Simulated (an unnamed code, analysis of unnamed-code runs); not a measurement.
# V_Br (site 2) in Li6MgBr8 (Fm-3m): charge-transition levels

Aim: at which Fermi levels does V_Br (site 2) in Li6MgBr8 (Fm-3m) change its charge? The model is a cell of 60 host atoms with 1 Br taken out.

Program: the unnamed code. Level of theory: place-levels on PBEsol runs: charge-transition levels and formation energies with image-charge correction and potential alignment at the atomic sites. Results are calculated unless marked as measured.

### Step 1. Starting point

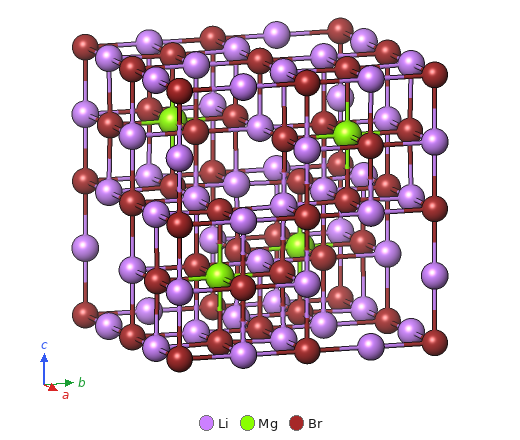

The cell as given, slightly off an axis (lithium purple, magnesium green, bromine red). Some periodic images of atoms are drawn too.

The cell holds 59 atoms: 24 Li, 4 Mg and 31 Br. Cell: a = 10.847 Å, b = 10.847 Å, c = 10.847 Å, α = 90.0°, β = 90.0°, γ = 90.0°. It derives from Li6MgBr8 (space group Fm-3m). Nearest the centre at fractional (0.250, 0.250, 0.750): Li21 at 2.71 Å, Li2 at 2.71 Å, Li13 at 2.71 Å, Li7 at 2.71 Å, Li17 at 2.71 Å, Li9 at 2.71 Å, Br54 at 3.84 Å, Br53 at 3.84 Å.

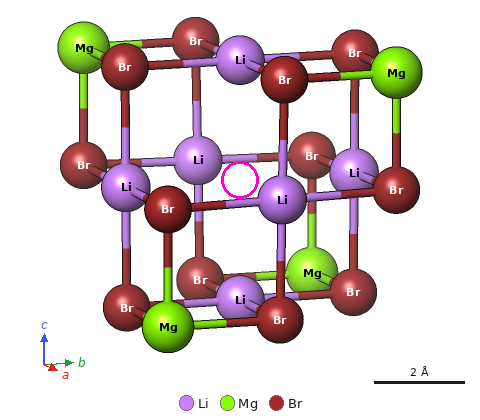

The atoms within 5 Å of the centre. A ring marks the centre wherever it is empty.

Known beforehand: the electronic dielectric constant, 3.52, and the static one, 11.03, from a response run on this crystal (DFPT, PBEsol) at that run's own cell.

The cell's shortest repeat is 10.8 Å.

### Step 2. The runs of each charge state

Levels follow from differences of total energies between charge states, each relaxed by itself.

Random displacements of about 0.08 Å break the site symmetry at the start, so that the relaxation can reach a distorted minimum if there is one. Forces are taken at the zone centre alone. The cell holds 1 electron fewer than the neutral one, with a uniform background that keeps it neutral on the whole.

The sampling was tested on the host first: at the k-points planned (1x1x1 Gamma-centred) its energy lies 0.011 eV an atom from the dense-mesh value, under the bound of 0.02 eV set for this test; that bounds the host's error, not the defect's.

One state's input; the others differ in charge, spin, start and seed, and in occupations where the table says so.

File qp1.relax_smeared/input.yaml:

```yaml
crystal:
  lattice:
    - [10.84714592, 0.0, 0.0]
    - [0.0, 10.84714592, 0.0]
    - [0.0, 0.0, 10.84714592]
  atoms:
    - { symbol: Li, position: [0.25, 0.0, 0.25] }
    - { symbol: Li, position: [0.25, 0.5, 0.75] }
    - { symbol: Li, position: [0.75, 0.0, 0.75] }
[... 4 atom lines left out ...]
    - { symbol: Li, position: [0.5, 0.75, 0.25] }
[... 1 atom line left out ...]
    - { symbol: Li, position: [0.0, 0.75, 0.25] }
[... 3 atom lines left out ...]
    - { symbol: Li, position: [0.25, 0.5, 0.25] }
[... 3 atom lines left out ...]
    - { symbol: Li, position: [0.25, 0.75, 0.5] }
[... 3 atom lines left out ...]
    - { symbol: Li, position: [0.25, 0.75, 0.0] }
[... 3 atom lines left out ...]
    - { symbol: Mg, position: [0.0, 0.5, 0.5] }
    - { symbol: Mg, position: [0.5, 0.0, 0.5] }
[... 9 atom lines left out ...]
    - { symbol: Br, position: [0.0, 0.24494824, 0.0] }
[... 1 atom line left out ...]
    - { symbol: Br, position: [0.5, 0.24494824, 0.5] }
[... 1 atom line left out ...]
    - { symbol: Br, position: [0.25505176, 0.0, 0.5] }
    - { symbol: Br, position: [0.25505176, 0.5, 0.0] }
[... 2 atom lines left out ...]
    - { symbol: Br, position: [0.24494824, 0.0, 0.0] }
    - { symbol: Br, position: [0.24494824, 0.5, 0.5] }
[... 2 atom lines left out ...]
    - { symbol: Br, position: [0.0, 0.0, 0.75505176] }
[... 2 atom lines left out ...]
    - { symbol: Br, position: [0.5, 0.5, 0.75505176] }
[... 1 atom line left out ...]
    - { symbol: Br, position: [0.0, 0.5, 0.74494824] }
    - { symbol: Br, position: [0.5, 0.0, 0.74494824] }
[... 1 atom line left out ...]
    - { symbol: Br, position: [0.0, 0.25505176, 0.5] }
[... 1 atom line left out ...]
    - { symbol: Br, position: [0.5, 0.25505176, 0.0] }
    - { symbol: Br, position: [0.5, 0.75505176, 0.5] }
  supercell: [1, 1, 1]
  defects: [{ vacancy: 32 }]
total_charge: 1
basis:
  ecutwfc: 340
  xc_grid: 2
hamiltonian:
  xc: pbesol
kpoints:
  mp_grid: { grid: [1, 1, 1] }
scf:
  occupations: { method: fermi_dirac, width: 0.01 }
  max_iter: 100
output:
  forces: true
  charged_corrections: { epsilon: 3.52, static_epsilon: 11.03 }
relax:
  f_tol: 0.01
  max_steps: 80
  random_displacement: { amplitude: 0.08, seed: 7 }
checkpoint:
  write: "../qp1.relax_smeared.run"
  compress: false
  write_wavefunctions: true
  write_every: 100000
```

Command:

```sh
> dft run input.yaml --threads 4 --pin off --max-ram 7536MiB --backend cpu --events-out ev --progress --plain --runs-dir out
```

The run of this state that the levels use, under PBEsol:

File qp1.point/input.yaml:

```yaml
crystal:
  checkpoint: "../qp1.relax_smeared.run"
  host: checkpoint
total_charge: 1
basis:
  ecutwfc: 340
  xc_grid: 2
hamiltonian:
  xc: pbesol
kpoints:
  mp_grid: { grid: [1, 1, 1] }
scf:
  occupations: { method: fermi_dirac, width: 0.01 }
  max_iter: 100
output:
  forces: true
  eigenvalues: true
  charged_corrections:
    epsilon: 3.52
    static_epsilon: 11.03
    defect_position: [0.25, 0.25, 0.75]
  eigenstates: { localisation: true }
  populations: true
  band_densities: [{ bands: [v1, v1] }, { bands: [c1, c1] }]
  write_density: true
  write_potential: true
  volumetric_format: npy
  elf: true
checkpoint:
  read: "../qp1.relax_smeared.run"
  write: "../qp1.point.run"
  compress: false
  write_wavefunctions: false
  write_every: 100000
```

Relaxations under PBEsol at the zone centre alone; times on 4 threads of Intel Xeon 6975P-C (Granite Rapids), shared host:

```
charge  moment (μB)  occupations    outcome  steps  largest displacement against the far atoms (Å)  time
    +1            0  fermi-dirac  converged      4                                            0.24  13 s
     0            1  fermi-dirac  converged      4                                            0.03  26 s
```

Single points under PBEsol at the zone centre alone; times on 4 threads of Intel Xeon 6975P-C (Granite Rapids), shared host:

| charge | moment (μB) | occupations | outcome | time |
| --- | --- | --- | --- | --- |
| +1 | 0 | fermi-dirac | converged | 3.8 s |
| 0 | 1 | fermi-dirac | converged | 12 s |

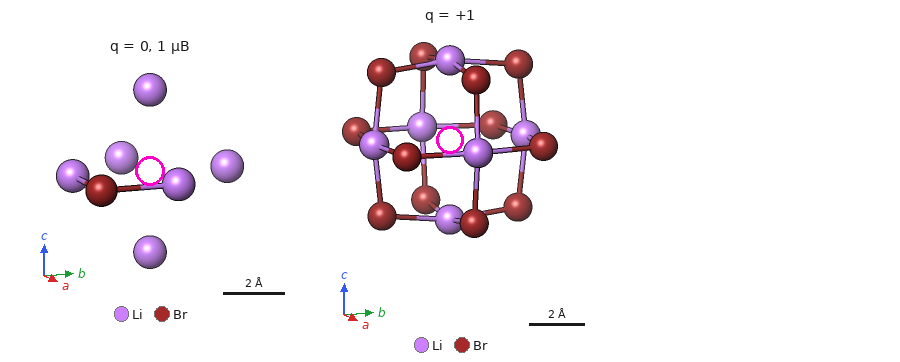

The structures near the centre after relaxation with PBEsol, by charge. A ring marks the centre wherever it is empty. Bonds to atoms that aren't drawn are left out.

Distances (Å) from the ideal centre to the nearest atoms after relaxation with PBEsol:

```csv
charge,moment (μB),1.,2.,3.,4.,5.,6.
0,1,Li 2.70,Li 2.70,Li 2.70,Li 2.70,Li 2.71,Li 2.71
+1,0,Li 2.93,Li 2.94,Li 2.94,Li 2.95,Li 2.95,Li 2.96
```

### Step 3. Levels against the band edges, PBEsol

A charged cell interacts with its images and the background, and its potential has another zero than the host's. place-levels removes the first by a point-charge model, screened by the static dielectric constant since the ions have relaxed around the charge, and the second by comparing potentials at atoms far from the defect.

The host is a run of the defect-free crystal in the same cutoffs, grids and k-points, so that basis and sampling errors cancel in part in the differences. Its band edges come from a run of the primitive cell that searches the zone for them.

File levels.point.yaml:

```yaml
host:
  run: host.point.run
  levels_from: { run: edges.point.run }
states: [qp1.point.run, q0_M1.point.run]
geometry_from:
  qp1.point.run: qp1.relax_smeared.run
  q0_M1.point.run: q0_M1.relax_smeared.run
  host.point.run: host.relax.run
epsilon: 3.52
static_epsilon: 11.03
vertical:
  - { from: qp1.point.run, to: qp1.point_neutral.run }
```

Command:

```sh
> dft place-levels levels.point.yaml -- --threads 4 --pin off --max-ram 7536MiB
```

Numbers of over 12 decimals in the logs are rounded to 6 here.

What it wrote:

```text
(+1/0) 3.718 eV above the valence edge, 0.973 eV under the conduction edge
vertical +1 to 0: no energy, since no alignment is typed
  the change from vertical[0].from (qp1.point.run) to vertical[0].to (qp1.point_neutral.run): by its potential at epsilon 3.52 it stands at 0.251 0.249 0.750, with an rms radius of about 3.1 Å (1.8 1.8 1.8 Å across the planes of the cell's vectors); [...]
  edges by pbesol of host.levels_from (edges.point.run), its mesh sampled to repeats of 38.35 Å (the valence edge -0.013 eV and the conduction edge -0.009 eV from those of the host's own run), gap 4.691 eV; the host is sampled to repeats of 10.85 Å
  the defect's cells are sampled to repeats of 10.85 Å, like sampling
  charge +1: -97445.2888 eV with its correction of -0.058 eV, at epsilon 11.03, aligned at sites: -0.2291 eV, mean over 37 atomic sites at or beyond 5.42 Å from the defect at [0.2500, 0.2500, 0.7500], with +0.000000 for the charge's moments and without [...]
  charge 0: +0.000 eV for its dipole among its images, +0.000 omitted
  of states[0] (qp1.point.run): its only k-point is the zone centre, where a defect's energies can be off by tenths of an eV or more: see "From the zone centre to a mesh" in the quickstart
  of states[1] (q0_M1.point.run): its only k-point is the zone centre, where a defect's energies can be off by tenths of an eV or more: see "From the zone centre to a mesh" in the quickstart
  of vertical[0].from (qp1.point.run): its only k-point is the zone centre, where a defect's energies can be off by tenths of an eV or more: see "From the zone centre to a mesh" in the quickstart
  of vertical[0].to (qp1.point_neutral.run): its only k-point is the zone centre, where a defect's energies can be off by tenths of an eV or more: see "From the zone centre to a mesh" in the quickstart
```

Wall time 0.21 s (4 threads of Intel Xeon 6975P-C (Granite Rapids), shared host).

Levels between the charges placed, in eV above the valence top:

```csv
,gap (eV),(+1/0)
PBEsol,4.69,3.72
```

Corrections by state:

| charge | moment (μB) | image terms and alignment (eV) | band filling (eV) | ε used | over the lowest of its charge, as the program ranks them, band filling apart (eV) |
| --- | --- | --- | --- | --- | --- |
| +1 | 0.0 | -0.058 | - | 11.03 | 0.000 |
| 0 | 1.0 | 0.000 | - | - | 0.000 |

The charged structures listed were also run neutral, and place-levels reads from each pair, by the potential or the spins, how wide the charge is by which they differ; that can be the carrier of either run.

| charge | rms radius (Å) | spread where it is widest against the cell (Å) | wide from (Å) | reading |
| --- | --- | --- | --- | --- |
| +1 | 3.1 | 1.81 | 1.88 | narrow |

The neutral runs of these pairs need not share the spin of the lowest neutral state, and very wide values only mean spread over the cell.

From the program's caveats on the states, each cut to its opening words:

- charge +1, 0 (1 μB): its only k-point is the zone centre, where a defect's energies can be off by tenths of an eV or more

Charge transition levels, in eV, zero at the valence-band top of the host:

```
       conduction bottom  valence top
V_Br2               4.69         0.00
```

```csv
,level,energy (eV)
V_Br2,(+1/0),3.72
```

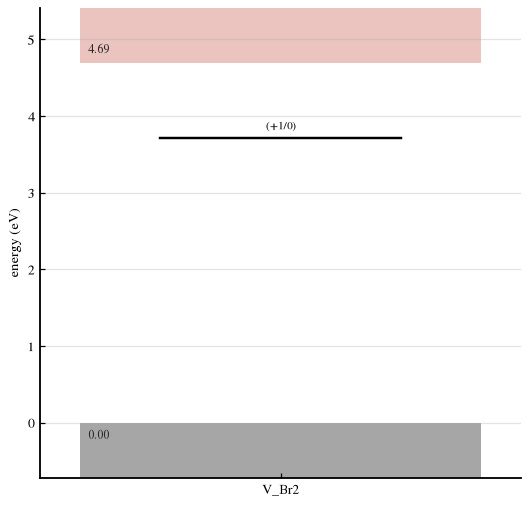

Charge transition levels. Shaded: valence and conduction bands.

### Step 4. What came out

```
gap of the host                                                          : 4.69 eV (PBEsol)
level (plus 1/0)                                                         : 3.72 eV above the valence top
lowest of the charges placed, just above the valence top (0.02 eV)       : +1
lowest of the charges placed, just below the conduction bottom (0.02 eV) : 0
```

In words: Of the charges placed (0 and +1), the lowest changes at 3.72 eV (+1/0) above the valence top, in a gap of 4.69 eV. Charges above +1 and below 0 were not placed, so these runs say nothing of levels that involve them. States placed: +1 at 0 μB; 0 at 1 μB. Other spin states or structures, where not listed, weren't placed. Keep in mind: sampling at the zone centre alone can move energies of charged and open-shell states by tenths of an eV or more in cells of this size; PBEsol makes the gap too small and tends to spread out bound carriers.

[Logs are printed without paths, hosts, clocks, repeated set-up lines and the standing remarks that a program may print on its own settings, such as how far it seeks lower states.]

[Hosts, paths, dates, database ids (printed as entryN), source tags and the programs' standing remarks are cut or masked in the printed files.]

[Where a table of states has a column of steps, it counts the stored structures, which are thinned; the runs took as many ionic steps or more.]

[A defect's name tells the site on which it was built; relaxed atoms can leave that site.]

[For some hosts the program warned that the k-mesh of the response run may be too coarse for force constants and the static dielectric constant; such warnings are not shown here.]
